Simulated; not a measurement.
# B2 (singlet): from Hartree-Fock to the top rungs at distance B1–B2 = 1.315 Å, cc-pVDZ

How much of the correlation energy of B2 (singlet) does each wave-function method recover here?

Program: an electronic-structure code, Gaussian basis. Level of theory: cc-pVDZ, core rule «outside noble gas», up to 2 orbitals frozen. These are calculated values, not measurements.

To be run: UHF; CCSD(T) on RHF; CCSD(T) on UHF; BCCD(T) on RHF; CISD; CCSDT(Q) on RHF; CCSDT(Q) on UHF; CISDTQ; CCSDTQ on RHF; CASSCF and MRCISD+Q, 2 electrons in 2 orbitals; CASSCF and NEVPT2, 2 electrons in 2 orbitals; CASSCF and MRCISD+Q, 6 electrons in 8 orbitals; CASSCF and NEVPT2, 6 electrons in 8 orbitals; Full CI; Full CI in the symmetry of the determinant.

29 further runs of the same task are left out: 6 for a known fault of the program, 19 that didn't finish, 4 set aside as unsound or not needed.

## Step 1: The system

The geometry derives from a PBE0/def2-TZVP stationary point (not a proven minimum). One bond is set to the value named and the two fragments are kept rigid.

2 atoms, charge 0, spin multiplicity 1.

Atoms are counted from 1 here; the program's logs count them from 0.

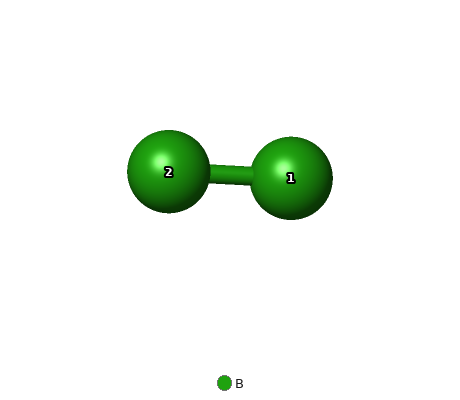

The structure; boron green; atoms are numbered from 1 in the order of the file.

In the tables R marks a restricted determinant and U an unrestricted one; 'pair' is the active space of 2 electrons in 2 orbitals; 'valence' is the active space of 6 electrons in 8 orbitals; energies count from the table's Hartree-Fock row.

## Step 2: UHF

in.yaml reads:

```yaml
crystal:
  periodic: [false, false, false]
  atoms:
    - {symbol: B, position_ang: [0.000000, 0.000000, 0.000000]}
    - {symbol: B, position_ang: [0.000000, 0.000000, 1.315000]}
basis:
  gaussian: {orbitals: cc-pVDZ}
magnetization: {spin_polarized: true, initial_magnetization: 0}
hamiltonian: {xc: hf}
output: {orbitals: {seedname: orbitals}}
```

On the command line:

```console
$ dft run in.yaml --threads 1 --pin off --events-out ev --progress --plain --max-ram 2393MiB
```

Log:

```text
Functional definition: HF
  name "HF"
  cite "Fock, Z. Phys. 61, 126 (1930) doi:10.1007/BF01340294"
  parent pbe
  exchange = exact_x
  correlation = 0
266 factors; integrals over basis functions are off by at most 1.0e-3 eV
mean field evaluation 1: about -1331.8720 eV, gradient 5.1e0 eV
mean field evaluation 2: about -1331.8730 eV, gradient 5.1e0 eV
mean field evaluation 4: about -1332.2388 eV, gradient 4.4e-1 eV
mean field evaluation 8: about -1332.2427 eV, gradient 8.9e-6 eV
mean field evaluation 16: about -1334.2897 eV, gradient 2.8e0 eV
mean field evaluation 32: about -1333.1253 eV, gradient 1.7e0 eV
mean field evaluation 64: about -1334.4520 eV, gradient 4.7e0 eV
mean field evaluation 96: about -1332.5629 eV, gradient 1.6e0 eV
mean field -1335.70861077 eV, -49.0863860699 hartree, gradient 1.1e-5 eV, S^2 1.964807; 6 other end points of the search recorded, 0 dependent functions left out
reference -1335.70861077 eV, -49.0863860699 hartree; 5, 5 occupied and 23, 23 virtual orbitals, 266 factors
Total energy: -1335.70861077 eV, -49.0863860699 hartree
```

Run time: 0.3 s. Hardware: 1 thread of AMD EPYC 7B13, shared host.

From the report: ⟨S²⟩ of the determinant 1.965 (pure singlet: 0.00). The determinant is far from a pure spin state, so its energy mixes those of several spin states (harmless only where they are near-degenerate, as at dissociation).

The unrestricted solution breaks the spin symmetry, so the restricted determinant is unstable here.

## Step 3: CCSD(T) on RHF

in.yaml reads:

```yaml
crystal:
  periodic: [false, false, false]
  atoms:
    - {symbol: B, position_ang: [0.000000, 0.000000, 0.000000]}
    - {symbol: B, position_ang: [0.000000, 0.000000, 1.315000]}
basis:
  gaussian: {orbitals: cc-pVDZ}
magnetization: {spin_polarized: false}
correlation: {method: ccsd_t, electrons: outside_noble_gas}
output: {forces: true}
```

Launched as before.

Log, shortened:

```text
Functional definition: HF
  name "HF"
  cite "Fock, Z. Phys. 61, 126 (1930) doi:10.1007/BF01340294"
  parent pbe
[...]
266 factors; integrals over basis functions are off by at most 1.0e-3 eV
[...]
mean field -1332.24273436 eV, -48.9590174612 hartree, gradient 1.2e-6 eV, S^2 0.000000; 6 other end points of the search recorded, 0 dependent functions left out; unrestricted orbitals would lower it
[...]
determinant -1332.24273436 eV, -48.9590174612 hartree, with singles and doubles -1337.56629997 eV, -49.1546548890 hartree
determinant -1330.82192824 eV, -48.9068037993 hartree, with singles and doubles -1334.78972472 eV, -49.0526176304 hartree
determinant -1330.79541782 eV, -48.9058295595 hartree, with singles and doubles -1335.61327623 eV, -49.0828825901 hartree
[...]
unrestricted determinant -1335.70861077 eV, -49.0863860699 hartree, S^2 1.9648
2 core orbitals not correlated: weight in the atoms' cores, before any rotation towards them, 1.000 or more for the frozen orbitals, at most 0.000 for the correlated occupied ones
reference -1332.24273436 eV, -48.9590174612 hartree; 3, 3 occupied and 23, 23 virtual orbitals, 266 factors
second order -4.22716542 eV of doubles, -0.00000000 eV of singles
cycle   1  -4.58253554 eV  change   -6.9e-1 eV  update   1.1e-1
[...]
cycle  18  -5.33276411 eV  change   -3.3e-7 eV  update   1.6e-7
perturbative correction -0.42211386 eV, -0.0155123983 hartree
WARN: these amplitudes may be one of several solutions (largest doubles amplitude 0.40, level shift 1.42 eV)
[...]
Total energy: -1337.99761233 eV, -49.1705053257 hartree
Atom 0 at     0.000000     0.000000     0.000000 Å, force    -0.000000    -0.000000   -15.524174 eV/Å
Atom 1 at     0.000000     0.000000     1.315000 Å, force    -0.000000    -0.000000    15.524174 eV/Å
Dipole moment:    -0.000000     0.000000    -0.000000 e Å
```

Wall time 0.67 s (1 thread of AMD EPYC 7B13, shared host).

From the report: correlation -5.7549 eV; T1 0.035; largest double amplitude 0.40. The report flags that the cluster equations may have other roots.

## Step 4: CCSD(T) on UHF

Changes to in.yaml since step 3:

```diff
@@ -7,3 +7,3 @@
   gaussian: {orbitals: cc-pVDZ}
-magnetization: {spin_polarized: false}
+magnetization: {spin_polarized: true, initial_magnetization: 0}
 correlation: {method: ccsd_t, electrons: outside_noble_gas}
```

Same command.

Log, shortened:

```text
Functional definition: HF
  name "HF"
  cite "Fock, Z. Phys. 61, 126 (1930) doi:10.1007/BF01340294"
  parent pbe
[...]
266 factors; integrals over basis functions are off by at most 1.0e-3 eV
[...]
mean field -1335.70861077 eV, -49.0863860699 hartree, gradient 2.1e-6 eV, S^2 1.964807; 17 other end points of the search recorded, 0 dependent functions left out
determinant -1335.70861077 eV, -49.0863860699 hartree, with singles and doubles -1338.40959007 eV, -49.1856452285 hartree
determinant -1334.85944768 eV, -49.0551799019 hartree, with singles and doubles -1337.92517542 eV, -49.1678433183 hartree
determinant -1334.64242859 eV, -49.0472045976 hartree, with singles and doubles -1337.60590161 eV, -49.1561102223 hartree
determinant -1333.17880089 eV, -48.9934172716 hartree, with singles and doubles -1336.87772813 eV, -49.1293503405 hartree
[...]
2 core orbitals not correlated: weight in the atoms' cores, before any rotation towards them, 1.000 or more for the frozen orbitals, at most 0.000 for the correlated occupied ones
reference -1335.70861077 eV, -49.0863860699 hartree; 3, 3 occupied and 23, 23 virtual orbitals, 266 factors
second order -1.85086339 eV of doubles, -0.00000000 eV of singles
cycle   1  -2.75447160 eV  change    2.8e-6 eV  update   2.4e-6
[...]
cycle   5  -2.75445893 eV  change    2.0e-6 eV  update   6.5e-7
perturbative correction -0.24507372 eV, -0.0090062930 hartree
WARN: the results are in doubt because among natural orbitals the method converges to other amplitudes
[...]
Total energy: -1338.70814342 eV, -49.1966168616 hartree
Atom 0 at     0.000000     0.000000     0.000000 Å, force    -0.000000     0.000000   -13.863089 eV/Å
Atom 1 at     0.000000     0.000000     1.315000 Å, force     0.000000     0.000000    13.863089 eV/Å
Dipole moment:    -0.000000    -0.000000    -0.000000 e Å
In doubt: among natural orbitals the method converges to other amplitudes
```

Run time: 2.1 s. Hardware: 1 thread of AMD EPYC 7B13, shared host.

From the report: ⟨S²⟩ of the determinant 1.965 (pure singlet: 0.00); correlation -2.9995 eV; T1 0.043; largest double amplitude 0.25. The determinant is far from a pure spin state, so its energy mixes those of several spin states (harmless only where they are near-degenerate, as at dissociation). The program marks this result as in doubt; its last lines say why.

## Step 5: BCCD(T) on RHF

in.yaml reads:

```yaml
crystal:
  periodic: [false, false, false]
  atoms:
    - {symbol: B, position_ang: [0.000000, 0.000000, 0.000000]}
    - {symbol: B, position_ang: [0.000000, 0.000000, 1.315000]}
basis:
  gaussian: {orbitals: cc-pVDZ}
magnetization: {spin_polarized: false}
correlation: {method: bccd_t, electrons: outside_noble_gas}
```

Same command.

Log, shortened:

```text
Functional definition: HF
  name "HF"
  cite "Fock, Z. Phys. 61, 126 (1930) doi:10.1007/BF01340294"
  parent pbe
[...]
266 factors; integrals over basis functions are off by at most 1.0e-3 eV
[...]
mean field -1332.24273436 eV, -48.9590174612 hartree, gradient 1.2e-6 eV, S^2 0.000000; 6 other end points of the search recorded, 0 dependent functions left out; unrestricted orbitals would lower it
[...]
determinant -1332.24273436 eV, -48.9590174612 hartree, with singles and doubles -1337.56629997 eV, -49.1546548890 hartree
determinant -1330.82192824 eV, -48.9068037993 hartree, with singles and doubles -1334.78972472 eV, -49.0526176304 hartree
determinant -1330.79541782 eV, -48.9058295595 hartree, with singles and doubles -1335.61327623 eV, -49.0828825901 hartree
[...]
unrestricted determinant -1335.70861077 eV, -49.0863860699 hartree, S^2 1.9648
2 core orbitals not correlated: weight in the atoms' cores, before any rotation towards them, 1.000 or more for the frozen orbitals, at most 0.000 for the correlated occupied ones
reference -1332.24273436 eV, -48.9590174612 hartree; 3, 3 occupied and 23, 23 virtual orbitals, 266 factors
second order -4.22716542 eV of doubles, -0.00000000 eV of singles
cycle   1  -4.61609109 eV  change   -7.2e-1 eV  update   1.1e-1
[...]
cycle  16  -5.30301599 eV  change    8.0e-7 eV  update   9.6e-7
perturbative correction -0.44911708 eV, -0.0165047483 hartree
WARN: these amplitudes may be one of several solutions (largest doubles amplitude 0.41, level shift 1.42 eV)
Total energy: -1337.99486743 eV, -49.1704044525 hartree
```

Run time: 0.63 s. Hardware: 1 thread of AMD EPYC 7B13, shared host.

From the report: correlation -5.7521 eV; largest double amplitude 0.41. The report flags that the cluster equations may have other roots.

## Step 6: CISD

in.yaml reads:

```yaml
crystal:
  periodic: [false, false, false]
  atoms:
    - {symbol: B, position_ang: [0.000000, 0.000000, 0.000000]}
    - {symbol: B, position_ang: [0.000000, 0.000000, 1.315000]}
basis:
  gaussian: {orbitals: cc-pVDZ}
correlation: {active_space: {ras: {orbitals: [3, 0, 23], electrons: 6, max_holes: 2, max_particles: 2}, fixed_orbitals: true}}
```

Same command.

Log:

```text
Functional definition: HF
  name "HF"
  cite "Fock, Z. Phys. 61, 126 (1930) doi:10.1007/BF01340294"
  parent pbe
  exchange = exact_x
  correlation = 0
266 factors; integrals over basis functions are off by at most 1.0e-3 eV
mean field evaluation 1: about -1331.8720 eV, gradient 7.1e0 eV
mean field evaluation 2: about -1331.8730 eV, gradient 7.1e0 eV
mean field evaluation 4: about -1332.2388 eV, gradient 6.3e-1 eV
mean field evaluation 8: about -1332.2427 eV, gradient 2.7e-6 eV
mean field evaluation 16: about -1332.2427 eV, gradient 2.7e-5 eV
mean field evaluation 32: about -1332.2427 eV, gradient 1.0e-1 eV
mean field -1332.24273436 eV, -48.9590174612 hartree, gradient 1.2e-6 eV, S^2 0.000000; 4 other end points of the search recorded, 0 dependent functions left out
reference -1332.24273436 eV, -48.9590174612 hartree; 5, 5 occupied and 23, 23 virtual orbitals, 266 factors
state -1337.10524118 eV, -49.1377112909 hartree
Total energy: -1337.10524118 eV, -49.1377112909 hartree
```

Run time: 0.3 s. Hardware: 1 thread of AMD EPYC 7B13, shared host.

From the report: 892 determinants.

## Step 7: CCSDT(Q) on RHF

in.yaml reads:

```yaml
crystal:
  periodic: [false, false, false]
  atoms:
    - {symbol: B, position_ang: [0.000000, 0.000000, 0.000000]}
    - {symbol: B, position_ang: [0.000000, 0.000000, 1.315000]}
basis:
  gaussian: {orbitals: cc-pVDZ}
magnetization: {spin_polarized: false}
correlation: {method: ccsdt_q, electrons: outside_noble_gas}
```

Launched as before.

Log, shortened:

```text
Functional definition: HF
  name "HF"
  cite "Fock, Z. Phys. 61, 126 (1930) doi:10.1007/BF01340294"
  parent pbe
[...]
481 factors; integrals over basis functions are off by at most 2.3e-7 eV
[...]
mean field -1332.24273542 eV, -48.9590175003 hartree, gradient 1.2e-6 eV, S^2 0.000000; 6 other end points of the search recorded, 0 dependent functions left out; unrestricted orbitals would lower it
determinant -1332.24273542 eV, -48.9590175003 hartree, with singles and doubles -1337.56630927 eV, -49.1546552308 hartree
determinant -1330.82192399 eV, -48.9068036433 hartree, with singles and doubles -1334.78972187 eV, -49.0526175259 hartree
determinant -1330.79542756 eV, -48.9058299172 hartree, with singles and doubles -1335.61329368 eV, -49.0828832315 hartree
[...]
unrestricted determinant -1335.70862187 eV, -49.0863864778 hartree, S^2 1.9648
2 core orbitals not correlated: weight in the atoms' cores, before any rotation towards them, 1.000 or more for the frozen orbitals, at most 0.000 for the correlated occupied ones
reference -1332.24273542 eV, -48.9590175003 hartree; 3, 3 occupied and 23, 23 virtual orbitals, 481 factors
second order -4.22717821 eV of doubles, -0.00000000 eV of singles
cycle   1  -4.58253721 eV  change   -6.9e-1 eV  update   1.2e-1
[...]
cycle  25  -5.84302912 eV  change   -6.8e-7 eV  update   5.4e-7
perturbative correction -0.10595740 eV, -0.0038938627 hartree
WARN: these amplitudes may be one of several solutions (largest doubles amplitude 0.59, level shift 1.42 eV)
Total energy: -1338.19172195 eV, -49.1776387226 hartree
```

It took 1.2 s on 1 thread of AMD EPYC 7B13, shared host.

From the report: correlation -5.9490 eV; T1 0.034; largest double amplitude 0.59. The report flags that the cluster equations may have other roots.

## Step 8: CCSDT(Q) on UHF

Changes to in.yaml since step 7:

```diff
@@ -7,3 +7,3 @@
   gaussian: {orbitals: cc-pVDZ}
-magnetization: {spin_polarized: false}
+magnetization: {spin_polarized: true, initial_magnetization: 0}
 correlation: {method: ccsdt_q, electrons: outside_noble_gas}
```

Launched as before.

Log:

```text
Functional definition: HF
  name "HF"
  cite "Fock, Z. Phys. 61, 126 (1930) doi:10.1007/BF01340294"
  parent pbe
  exchange = exact_x
  correlation = 0
481 factors; integrals over basis functions are off by at most 2.3e-7 eV
mean field evaluation 1: about -1331.8720 eV, gradient 5.1e0 eV
mean field evaluation 2: about -1331.8730 eV, gradient 5.1e0 eV
mean field evaluation 4: about -1332.2389 eV, gradient 4.4e-1 eV
mean field evaluation 8: about -1332.2427 eV, gradient 2.0e-6 eV
mean field evaluation 16: about -1332.4411 eV, gradient 1.3e0 eV
mean field evaluation 32: about -1333.9647 eV, gradient 1.5e0 eV
mean field evaluation 64: about -1332.2427 eV, gradient 1.6e-4 eV
mean field evaluation 96: about -1334.8560 eV, gradient 5.8e-2 eV
mean field evaluation 128: about -1335.6951 eV, gradient 9.5e-1 eV
mean field evaluation 160: about -1335.4840 eV, gradient 2.5e0 eV
mean field evaluation 192: about -1330.9467 eV, gradient 4.0e0 eV
mean field evaluation 224: about -1333.1772 eV, gradient 9.8e-2 eV
mean field evaluation 256: about -1334.8542 eV, gradient 3.2e-1 eV
mean field evaluation 288: about -1334.6174 eV, gradient 9.0e-1 eV
mean field evaluation 320: about -1334.6439 eV, gradient 2.4e-2 eV
mean field evaluation 352: about -1331.3405 eV, gradient 3.0e0 eV
mean field evaluation 384: about -1333.1788 eV, gradient 2.5e-4 eV
mean field evaluation 416: about -1333.0041 eV, gradient 7.8e-3 eV
mean field evaluation 448: about -1333.0040 eV, gradient 1.3e-2 eV
mean field evaluation 480: about -1333.0041 eV, gradient 7.6e-3 eV
mean field evaluation 512: about -1332.9334 eV, gradient 6.3e-1 eV
mean field evaluation 544: about -1332.5143 eV, gradient 3.7e0 eV
mean field evaluation 576: about -1333.0033 eV, gradient 3.7e-2 eV
mean field evaluation 608: about -1332.7278 eV, gradient 2.1e0 eV
mean field evaluation 640: about -1333.4391 eV, gradient 8.2e-2 eV
mean field evaluation 672: about -1333.0041 eV, gradient 2.4e-3 eV
mean field evaluation 704: about -1331.1260 eV, gradient 2.3e-2 eV
mean field evaluation 736: about -1330.6524 eV, gradient 2.1e-4 eV
mean field evaluation 768: about -1330.8337 eV, gradient 3.6e-4 eV
mean field evaluation 800: about -1332.9860 eV, gradient 1.2e0 eV
mean field evaluation 832: about -1333.0041 eV, gradient 1.5e-2 eV
mean field evaluation 864: about -1330.6448 eV, gradient 5.3e-1 eV
mean field evaluation 896: about -1330.8337 eV, gradient 2.7e-4 eV
mean field evaluation 928: about -1330.6524 eV, gradient 1.4e-2 eV
mean field evaluation 960: about -1333.0312 eV, gradient 5.8e-1 eV
mean field evaluation 992: about -1334.8595 eV, gradient 1.6e-6 eV
mean field -1335.70862187 eV, -49.0863864778 hartree, gradient 1.2e-6 eV, S^2 1.964807; 17 other end points of the search recorded, 0 dependent functions left out
determinant -1335.70862187 eV, -49.0863864778 hartree, with singles and doubles -1338.40960397 eV, -49.1856457394 hartree
determinant -1334.85946056 eV, -49.0551803752 hartree, with singles and doubles -1337.92519599 eV, -49.1678440745 hartree
determinant -1334.64243523 eV, -49.0472048414 hartree, with singles and doubles -1337.60590814 eV, -49.1561104624 hartree
determinant -1333.17881108 eV, -48.9934176463 hartree, with singles and doubles -1336.87773731 eV, -49.1293506779 hartree
determinant -1333.04493492 eV, -48.9884977879 hartree, with singles and doubles -1337.00294145 eV, -49.1339518450 hartree
determinant -1333.00411111 eV, -48.9869975408 hartree, with singles and doubles -1336.60352764 eV, -49.1192736583 hartree
determinant -1332.24273542 eV, -48.9590175003 hartree, with singles and doubles -1337.56706537 eV, -49.1546830169 hartree
determinant -1335.70862187 eV, -49.0863864778 hartree, with singles and doubles -1338.46309854 eV, -49.1876116285 hartree
determinant -1334.85946056 eV, -49.0551803752 hartree, with singles and doubles -1338.22130246 eV, -49.1787257864 hartree
determinant -1333.43758797 eV, -49.0029275214 hartree, with singles and doubles -1338.21202392 eV, -49.1783848062 hartree
2 core orbitals not correlated: weight in the atoms' cores, before any rotation towards them, 1.000 or more for the frozen orbitals, at most 0.000 for the correlated occupied ones
[... 1 line left out ...]
second order -1.85086625 eV of doubles, -0.00000000 eV of singles
[... 343 lines left out ...]
the amplitudes didn't converge, or were refused; trying again from the screening CCSD amplitudes
[... 348 lines left out ...]
Error: not converged in 300 cycles: update norm 3.565e-3, energy change 3.250e-2 eV, smallest ratio of the change in the update to the step in singles and doubles: 5.1e-7
```

Wall time 47 s (1 thread of AMD EPYC 7B13, shared host).

The run did not converge; it gives no energy for the table.

## Step 9: CISDTQ

in.yaml reads:

```yaml
crystal:
  periodic: [false, false, false]
  atoms:
    - {symbol: B, position_ang: [0.000000, 0.000000, 0.000000]}
    - {symbol: B, position_ang: [0.000000, 0.000000, 1.315000]}
basis:
  gaussian: {orbitals: cc-pVDZ}
correlation: {active_space: {ras: {orbitals: [3, 0, 23], electrons: 6, max_holes: 4, max_particles: 4}, fixed_orbitals: true}}
```

The command is unchanged.

Log:

```text
Functional definition: HF
  name "HF"
  cite "Fock, Z. Phys. 61, 126 (1930) doi:10.1007/BF01340294"
  parent pbe
  exchange = exact_x
  correlation = 0
266 factors; integrals over basis functions are off by at most 1.0e-3 eV
mean field evaluation 1: about -1331.8720 eV, gradient 7.1e0 eV
mean field evaluation 2: about -1331.8730 eV, gradient 7.1e0 eV
mean field evaluation 4: about -1332.2388 eV, gradient 6.3e-1 eV
mean field evaluation 8: about -1332.2427 eV, gradient 2.7e-6 eV
mean field evaluation 16: about -1332.2427 eV, gradient 2.7e-5 eV
mean field evaluation 32: about -1332.2427 eV, gradient 1.0e-1 eV
mean field -1332.24273436 eV, -48.9590174612 hartree, gradient 1.2e-6 eV, S^2 0.000000; 4 other end points of the search recorded, 0 dependent functions left out
reference -1332.24273436 eV, -48.9590174612 hartree; 5, 5 occupied and 23, 23 virtual orbitals, 266 factors
state -1338.10656566 eV, -49.1745092869 hartree
Total energy: -1338.10656566 eV, -49.1745092869 hartree
```

Wall time 1.8 s (1 thread of AMD EPYC 7B13, shared host).

From the report: 117,327 determinants.

## Step 10: CCSDTQ on RHF

in.yaml reads:

```yaml
crystal:
  periodic: [false, false, false]
  atoms:
    - {symbol: B, position_ang: [0.000000, 0.000000, 0.000000]}
    - {symbol: B, position_ang: [0.000000, 0.000000, 1.315000]}
basis:
  gaussian: {orbitals: cc-pVDZ}
magnetization: {spin_polarized: false}
correlation: {method: ccsdtq, electrons: outside_noble_gas}
```

The command is unchanged.

Log, shortened:

```text
Functional definition: HF
  name "HF"
  cite "Fock, Z. Phys. 61, 126 (1930) doi:10.1007/BF01340294"
  parent pbe
[...]
481 factors; integrals over basis functions are off by at most 2.3e-7 eV
[...]
mean field -1332.24273542 eV, -48.9590175003 hartree, gradient 1.2e-6 eV, S^2 0.000000; 6 other end points of the search recorded, 0 dependent functions left out; unrestricted orbitals would lower it
determinant -1332.24273542 eV, -48.9590175003 hartree, with singles and doubles -1337.56630927 eV, -49.1546552308 hartree
determinant -1330.82192399 eV, -48.9068036433 hartree, with singles and doubles -1334.78972187 eV, -49.0526175259 hartree
determinant -1330.79542756 eV, -48.9058299172 hartree, with singles and doubles -1335.61329368 eV, -49.0828832315 hartree
[...]
unrestricted determinant -1335.70862187 eV, -49.0863864778 hartree, S^2 1.9648
2 core orbitals not correlated: weight in the atoms' cores, before any rotation towards them, 1.000 or more for the frozen orbitals, at most 0.000 for the correlated occupied ones
reference -1332.24273542 eV, -48.9590175003 hartree; 3, 3 occupied and 23, 23 virtual orbitals, 481 factors
second order -4.22717821 eV of doubles, -0.00000000 eV of singles
cycle   1  -4.58253721 eV  change   -6.9e-1 eV  update   1.2e-1
[...]
cycle  39  -5.96805955 eV  change    7.4e-8 eV  update   9.1e-8
WARN: these amplitudes may be one of several solutions (largest doubles amplitude 0.95, level shift 1.42 eV)
Total energy: -1338.21079497 eV, -49.1783396434 hartree
```

Wall time 17 s (1 thread of AMD EPYC 7B13, shared host).

From the report: correlation -5.9681 eV; T1 0.034; largest double amplitude 0.95. The report flags that the cluster equations may have other roots.

[end of part 1 of 2]
